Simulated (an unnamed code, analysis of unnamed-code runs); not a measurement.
# MgH2 (P4_2/mnm): V_H, q = +1, part 2 of 2

Wanted: the geometry of V_H at charge +1 in MgH2 (P4_2/mnm), and the states that it brings. We take a cell of 72 host atoms with 1 H taken out.

unnamed code; plane-wave PAW DFT, LDA; relaxation and single points of a defect supercell at fixed charge in a uniform background.

So far: The starting structure; Relaxation, LDA.

### Step 3. Levels and charges at this geometry

Level of this step: plane-wave PAW DFT, LDA; single point of a charged defect supercell on the structure relaxed with LDA (unnamed code).

This run also reports how far each state near the gap is spread.

Input file qp1.point/input.yaml:

```yaml
crystal:
  checkpoint: "../qp1.relax_smeared.run"
  host: checkpoint
total_charge: 1
basis:
  ecutwfc: 420
  xc_grid: 2
hamiltonian:
  xc: lda
kpoints:
  mp_grid: { grid: [1, 1, 1] }
scf:
  occupations: { method: fermi_dirac, width: 0.01 }
  max_iter: 80
output:
  forces: true
  eigenvalues: true
  charged_corrections:
    epsilon: [4.16, 4.16, 4.21]
    static_epsilon: [11.89, 11.89, 8.5]
    defect_position: [0.402194, 0.597806, 0.5]
  eigenstates: { localisation: true }
  populations: true
  band_densities: [{ bands: [v1, v1] }, { bands: [c1, c1] }]
  write_density: true
  write_potential: true
  volumetric_format: npy
  elf: true
checkpoint:
  write: "../qp1.point.run"
  compress: false
  write_wavefunctions: false
  write_every: 100000
```

Started as:

```console
> dft run input.yaml --threads 4 --pin off --max-ram 7536MiB --backend cpu --events-out ev --progress --plain --runs-dir out
```

Numbers of over 12 decimals in the logs are rounded to 6 here.

What it wrote:

```text
[...]
crystal.checkpoint: the structure is that of <dir>, a `relax` run, at its step 5: its result, under lda at a charge of 1 e; 71 atoms read, 0 with a starting moment; no density is read with it (checkpoint.read); crystal.structure_sha256 for this input is
[...]
Crystal: 71 atoms, lattice volume = 699.899 Å³
Basis set: ecut = 420 eV, 13653 PW (Γ), exchange–correlation on 120×120×120 points (8 copies of the dense FFT grid, shifted against one another)
Bands: 214, of which v1, the nominal top of the filled ones, is band 143 counted from 1 (142 counted from 0)
Symmetry: 1 space group operations
[...]
k-points: 1
[...]
SCF iter   1: F=—  HF=-46390.015307 eV  |F-HF|=—  |Δ(HF+E_count)|=         —  Δρ=1.14e-2  dr2=8.24e-1  ethr=1.77e-3  ⟨swp⟩=6.0  Hψ=880  notcnv=0  defer=26
[...]
SCF iter   7: F=-46389.621087 eV  HF=-46389.621087 eV  |F-HF|=1.55e-9  |Δ(HF+E_count)|=   1.31e-8  Δρ=1.43e-6  dr2=1.38e-8  ethr=3.50e-11  ⟨swp⟩=23.0  Hψ=2067  notcnv=0
SCF 1 converged in 7 iterations: F = -46389.621087 eV  dr2 = 1.38e-8
[...]
SCF converged after 7 iterations
Free energy (F): -46389.621087 eV
[...]
Internal energy: -46389.621087 eV  (E = F + TS)
E sigma→0 (E₀):  -46389.621087 eV
Fermi energy:    3.582844 eV
[...]
--- Forces (eV/Å), atoms counted from 1 ---
  atom   1  Mg     0.00046349    -0.00125942    -0.00078495
  atom   2  Mg     0.00219838    -0.00248917     0.00007682
  [... 22 atoms left out ...]
  atom  25  Mg     0.00391178    -0.00490217     0.00021893
  [... 1 atom left out ...]
  atom  27  H      0.00013311    -0.00058830     0.00038477
  atom  28  H      0.00122572    -0.00062160     0.00105417
  [... 3 atoms left out ...]
  atom  32  H      0.00034551    -0.00221770    -0.00127991
  [... 1 atom left out ...]
  atom  34  H     -0.00008668     0.00054518    -0.00011353
  [... 12 atoms left out ...]
  atom  47  H     -0.00202436     0.00273975     0.00126628
  [... 13 atoms left out ...]
  atom  61  Mg    -0.00022873     0.00092920    -0.00428354
  [... 2 atoms left out ...]
  atom  64  H      0.00185052    -0.00193539    -0.00204479
  [... 2 atoms left out ...]
  atom  67  Mg     0.00075963    -0.00138191     0.00490720
  [... 2 atoms left out ...]
  atom  70  H      0.00091636    -0.00139504     0.00213920
  [... 1 atom left out ...]
  max |Σ_I F_I| component: 1.53e-6 eV/Å
[...]
F Makov-Payne    = n/a  (the rows are of the electrons' constant alone; dft place-levels tells what screens the charge)
[...]
--- Band table (eV) ---
[...]
--- Löwdin populations: 71 sites ---
  site symbol       q [e]
     0     Mg      8.5707
     1     Mg      8.5681
  [... 22 atoms left out ...]
    24     Mg      8.5883
  [... 1 atom left out ...]
    26      H      1.6612
    27      H      1.6613
  [... 3 atoms left out ...]
    31      H      1.6613
  [... 1 atom left out ...]
    33      H      1.6611
  [... 12 atoms left out ...]
    46      H      1.6435
  [... 13 atoms left out ...]
    60     Mg      8.5933
  [... 2 atoms left out ...]
    63      H      1.6572
  [... 2 atoms left out ...]
    66     Mg      8.5933
  [... 2 atoms left out ...]
    69      H      1.6573
  [... 1 atom left out ...]
  spilling = 0.006992 (of n_electrons = 286.000000)
--- Band densities, each state counted as filled ---
  window                                       electrons  max residual (eV)  cut levels
  bands: [v1, v1]                               2.000000             3.5e-9           0
  bands: [c1, c1]                               2.000000             9.3e-5           0
```

It took 2.5 s on 4 threads of Intel Xeon Platinum 8488C (Sapphire Rapids), shared host; peak memory 0.83 GiB.

In the SCF lines HF is the Harris–Foulkes energy and dr2 the Hartree energy of the density residual, in eV; the loop may stop once dr2 is under the threshold and the program's other checks hold. Hψ counts applications of the Hamiltonian.

From eigenstates.tsv, first k-point; energies on the run's zero. The participation number counts the atoms that a state is spread over, of 71; bands count from 0.

```csv
spin,band,energy (eV),occupation,participation,largest share on,share
both,137,1.669,2.00,19.8,H22,0.09
both,138,1.687,2.00,16.3,H3,0.14
both,139,1.723,2.00,17.7,H32,0.08
both,140,1.750,2.00,18.1,H63,0.10
both,141,1.770,2.00,18.0,H59,0.08
both,142,1.772,2.00,20.6,H71,0.07
both,143,5.387,0.00,21.0,Mg67,0.10
both,144,6.463,0.00,58.5,H47,0.02
both,145,7.005,0.00,34.6,Mg61,0.06
both,146,7.056,0.00,47.2,H45,0.04
both,147,7.071,0.00,49.3,Mg55,0.04
```

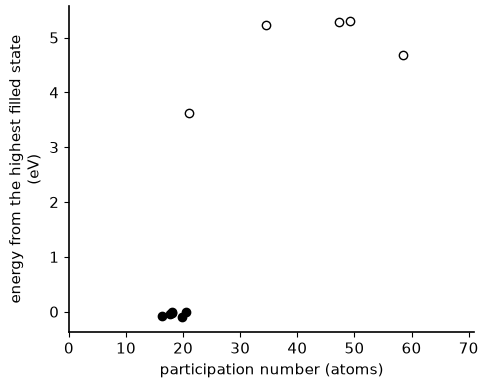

States next to the filling edge at the first k-point: energy against spread. Filled marks are occupied, open marks empty.

Under LDA at the zone centre alone, the highest filled state is spread over 21 of 71 atoms, and the lowest empty one, 3.62 eV above it, is spread over 21 of 71 atoms.

Löwdin populations of the atoms near the centre, and their excess over far atoms of the same element, which can also hold differences between inequivalent host sites (the log counts sites from 0):

```csv
atom,distance from the centre (Å),electrons,excess
Mg25,2.18,8.588,0.022
Mg67,2.19,8.593,0.027
Mg61,2.19,8.593,0.027
H47,2.37,1.644,-0.023
H34,2.61,1.661,-0.006
H27,2.61,1.661,-0.006
H28,2.61,1.661,-0.006
H32,2.61,1.661,-0.006
```

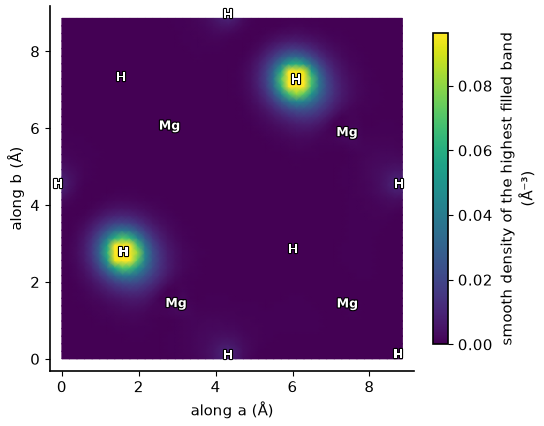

Smooth density of the highest filled band in the ab plane at fractional z = 0.500, through the centre, with atoms of Mg and H within 0.45 Å of it.

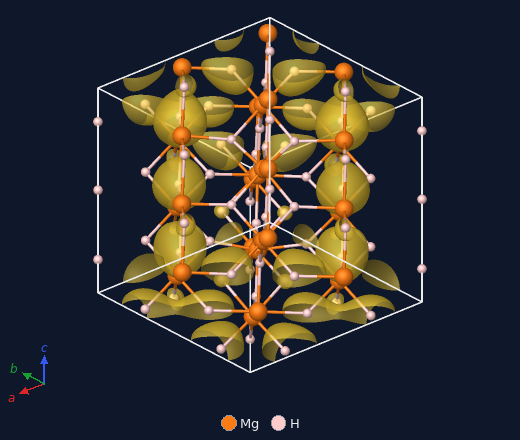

Surface of smooth density of the highest filled band = 0.0073 Å⁻³, which holds about 70 % of the integral of its size. Bonds to atoms that aren't drawn are left out.

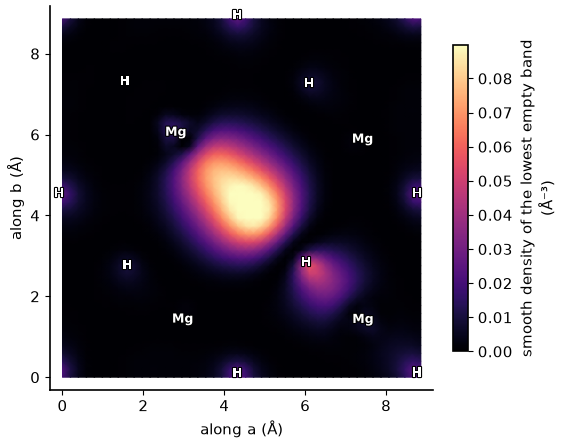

Smooth density of the lowest empty band in the ab plane at fractional z = 0.500, through the centre, with atoms of Mg and H within 0.45 Å of it.

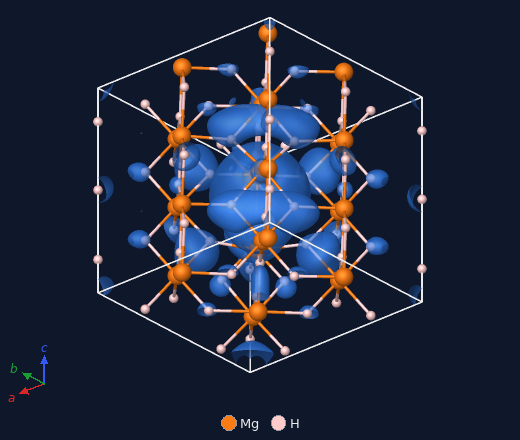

Surface of smooth density of the lowest empty band = 0.005 Å⁻³, which holds about 70 % of the integral of its size. Bonds to atoms that aren't drawn are left out.

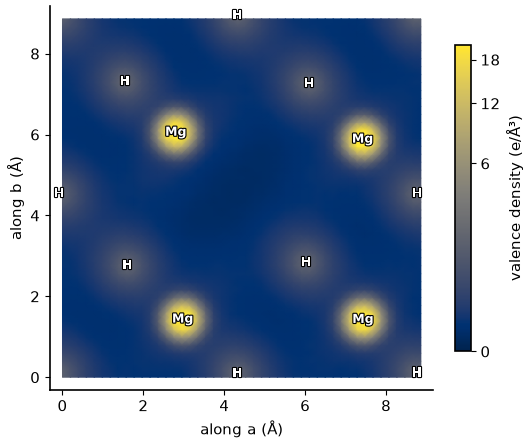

Valence density in the ab plane at fractional z = 0.500, through the centre, with atoms of Mg and H within 0.45 Å of it. It is the smooth field of the valence electrons, not physical close to the nuclei. The colour scale is stretched toward low values.

From the caveats of place-levels on the LDA run of this state at the zone centre alone, each cut to its opening words:

- charge +1: its only k-point is the zone centre, where a defect's energies can be off by tenths of an eV or more
- charge +1: its displacements don't fall off away from the defect: farther atoms stand 0.05 Å off the host's places

### Step 4. Outcome

```yaml
charge: +1
total_moment: none, the run has no spin polarisation
energy_gained_in_the_first_finished_relaxation_of_this_state_as_set_up: 1.21 eV, from the randomly displaced start
largest_displacement_from_the_ideal_sites: 0.28 Å
atoms_nearest_to_the_centre: Mg 2.18, Mg 2.19, Mg 2.19, H 2.37, H 2.61, H 2.61, H 2.61, H 2.61, H 2.64, H 2.64, H 2.64, H 2.64 Å
correction_by_place_levels_image_charge_and_alignment_lda: 0.18 eV
highest_filled_state_at_the_first_k_point: spread over 21 of 71 atoms
lowest_empty_state_at_the_first_k_point: 3.62 eV above it, spread over 21 of 71 atoms
```

In words: At charge +1 the cell relaxes by 1.21 eV from its start (a figure that depends in part on that start) in its first finished relaxation; after the last one (LDA) atoms stand up to 0.28 Å from the ideal sites; at the first k-point the highest filled state is spread over 21 of 71 atoms and the lowest empty one lies 3.62 eV above it. place-levels (LDA) holds charge +1 at 0 μB, and puts (+1/0) at 2.53 eV above the valence top, with a gap of 3.39 eV. The energy fell by 1.215 eV from the randomly displaced start; against the sites as typed, Mg25 ends farthest off, by 0.28 Å, once the mean shift is taken out. Against a neutral run at the same places, place-levels reads the difference in charge as narrow (1.45 Å where it is widest against the cell, wide from 1.53 Å); the carrier so read can be that of either run. Keep in mind: sampling at the zone centre alone can move energies of charged and open-shell states by tenths of an eV or more in cells of this size; the images are only 8.9 Å apart; LDA makes the gap too small and tends to spread out bound carriers.

[Logs are printed without paths, hosts, clocks, repeated set-up lines and the standing remarks that a program may print on its own settings, such as how far it seeks lower states.]

[Hosts, paths, dates, database ids (printed as entryN), source tags and the programs' standing remarks are cut or masked in the printed files.]

[A defect's name tells the site on which it was built; relaxed atoms can leave that site.]

[For some hosts the program warned that the k-mesh of the response run may be too coarse for force constants and the static dielectric constant; such warnings are not shown here.]
